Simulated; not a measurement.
Run report: C$_{2}$H$_{6}$AlN, single-point calculation

- system: C$_{2}$H$_{6}$AlN
- method: RKS PBE-D4/def2-TZVP

The geometry comes from this level: PBE-D4/def2-SVP. Figures and captions count atoms from 1; the log counts them from 0 in places.

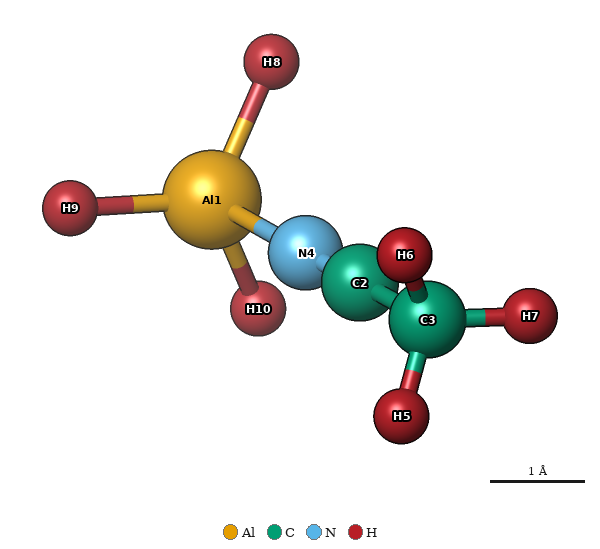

**Figure 1.** The structure as given in the input (ball-and-stick view, seen at a tilt; atoms are numbered from 1 in the order of the input). Sticks mark near contacts. Bond lengths as drawn: Al–H 1.61 Å, Al–N 2.03 Å, C–C 1.45 Å, C–H 1.11 Å and C–N 1.17 Å.

Input:
```yaml
crystal:
  periodic: [false, false, false]
  atoms:
    - {symbol: Al, position_ang: [0.000705, 0.006598, -2.416620]}
    - {symbol: C, position_ang: [-0.005660, -0.001439, 0.778569]}
    - {symbol: C, position_ang: [-0.000009, -0.006151, 2.227524]}
    - {symbol: N, position_ang: [-0.008331, 0.002122, -0.387199]}
    - {symbol: H, position_ang: [-1.039303, -0.041402, 2.611351]}
    - {symbol: H, position_ang: [0.492842, 0.911033, 2.607799]}
    - {symbol: H, position_ang: [0.551618, -0.891944, 2.601465]}
    - {symbol: H, position_ang: [1.595876, 0.007928, -2.662769]}
    - {symbol: H, position_ang: [-0.794643, 1.386405, -2.677476]}
    - {symbol: H, position_ang: [-0.793096, -1.373150, -2.682634]}
basis:
  gaussian: {orbitals: def2-TZVP, initial_orbitals: start.molden}
hamiltonian: {xc: pbe, dispersion: d4}
scf: {omitted_lower_state_checks: [starts]}
output: {forces: true, orbitals: {seedname: orbitals}}
```

Machine: 2 threads of Arm Neoverse V1, 23 GiB of memory available, shared host.

Launch command:
```bash
dft run in.yaml --threads 2 --pin off --events-out ev --progress --plain --max-ram 4352MiB
```

Output:
```
Functional definition: PBE
  name "PBE"
  cite "Perdew, Burke & Ernzerhof, Phys. Rev. Lett. 77, 3865 (1996) doi:10.1103/PhysRevLett.77.3865"
  parent pbe
  parameter kappa = 0.804
  parameter beta = 0.06672455060314922
  exchange = pbe_x(kappa = kappa, mu = beta*pi^2/3)
  correlation = pbe_c(beta = beta)
these checks for a lower state are left out or cut short: starts
1038 factors; their error is unknown
mean field evaluation 1: about -10251.0223 eV, gradient 9.4e0 eV
mean field evaluation 2: about -10251.1182 eV, gradient 1.2e-1 eV
mean field evaluation 4: about -10251.0987 eV, gradient 4.9e-4 eV
mean field -10251.09873754 eV, -376.7209301604 hartree, gradient 1.4e-5 eV, S^2 0.000000; 0 other end points of the search recorded, 0 dependent functions left out
the calculation of the forces begins
reference -10251.09878892 eV, -376.7209320487 hartree; 19, 19 occupied and 147, 147 virtual orbitals, 1038 factors
Total energy: -10251.25103674 eV, -376.7265270527 hartree
Atom 0 at     0.000705     0.006598    -2.416620 Å, force     0.000982    -0.000134     0.005826 eV/Å
Atom 1 at    -0.005660    -0.001439     0.778569 Å, force    -0.000055     0.002492    -0.794813 eV/Å
Atom 2 at    -0.000009    -0.006151     2.227524 Å, force     0.000020    -0.000836     0.168082 eV/Å
Atom 3 at    -0.008331     0.002122    -0.387199 Å, force     0.002608    -0.002913     0.912477 eV/Å
Atom 4 at    -1.039303    -0.041402     2.611351 Å, force     0.272558     0.009325    -0.114291 eV/Å
Atom 5 at     0.492842     0.911033     2.607799 Å, force    -0.129830    -0.240348    -0.112857 eV/Å
Atom 6 at     0.551618    -0.891944     2.601465 Å, force    -0.145140     0.232379    -0.110754 eV/Å
Atom 7 at     1.595876     0.007928    -2.662769 Å, force    -0.060410    -0.000075     0.013410 eV/Å
Atom 8 at    -0.794643     1.386405    -2.677476 Å, force     0.029671    -0.051693     0.016515 eV/Å
Atom 9 at    -0.793096    -1.373150    -2.682634 Å, force     0.029597     0.051803     0.016405 eV/Å
Dipole moment:    -0.000873    -0.004568     1.689136 e Å
Checks for a lower state left out: starts
```

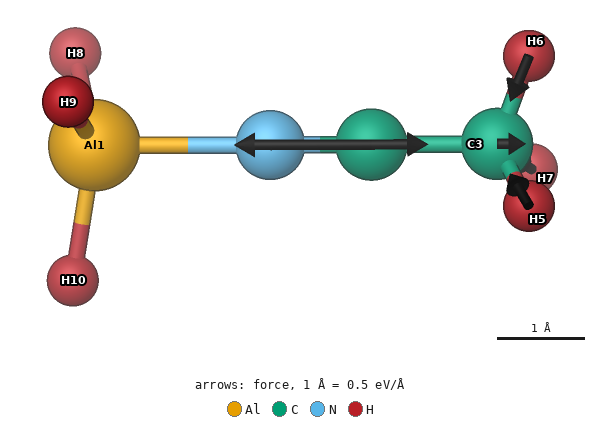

**Figure 2.** Forces on the atoms as black arrows (ball-and-stick view, seen at a tilt; atoms are numbered from 1 in the order of the input); the smallest are left out. The largest act on N4 (0.91 eV/Å); C2 (0.79 eV/Å); H5, H6, H7 (0.30 eV/Å). The geometry is not a stationary point of this energy.

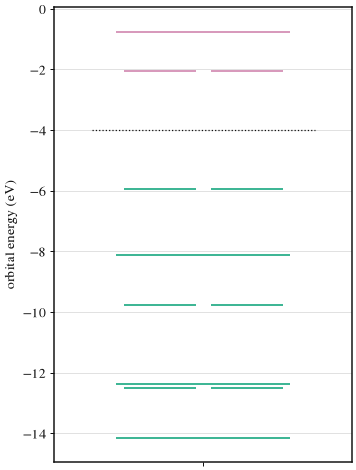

**Figure 3.** Orbital energies near the frontier; the dotted line parts filled from empty levels, and levels within 0.02 eV of each other stand side by side. Highest filled −5.95 eV, lowest empty −2.05 eV, 3.90 eV apart.

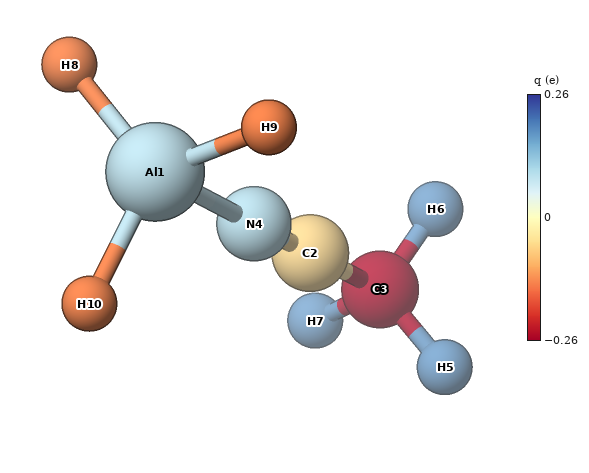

**Figure 4.** Mulliken charges, as the colour of each atom (ball-and-stick view, seen at a tilt; atoms are numbered from 1 in the order of the input). By element: Al +0.08, C −0.25 to −0.06, N +0.09 and H −0.14 to +0.18 e.

Results in brief:

```json
{"quantity": "outcome", "value": "converged"}
{"quantity": "total energy", "value": "−10251.2510 eV"}
{"quantity": "mean-field energy", "value": "−10251.0988 eV"}
{"quantity": "dispersion energy", "value": "−0.1522 eV"}
{"quantity": "SCF solution under orbital rotations", "value": "stable"}
{"quantity": "HOMO", "value": "−5.95 eV"}
{"quantity": "LUMO", "value": "−2.05 eV"}
{"quantity": "largest force (length of the vector)", "value": "0.912 eV/Å"}
{"quantity": "dipole moment", "value": "8.11 D"}
{"quantity": "wall time", "value": "2.4 s (CPU time 4.5 s)"}
{"quantity": "peak memory", "value": "0.17 GiB"}
```
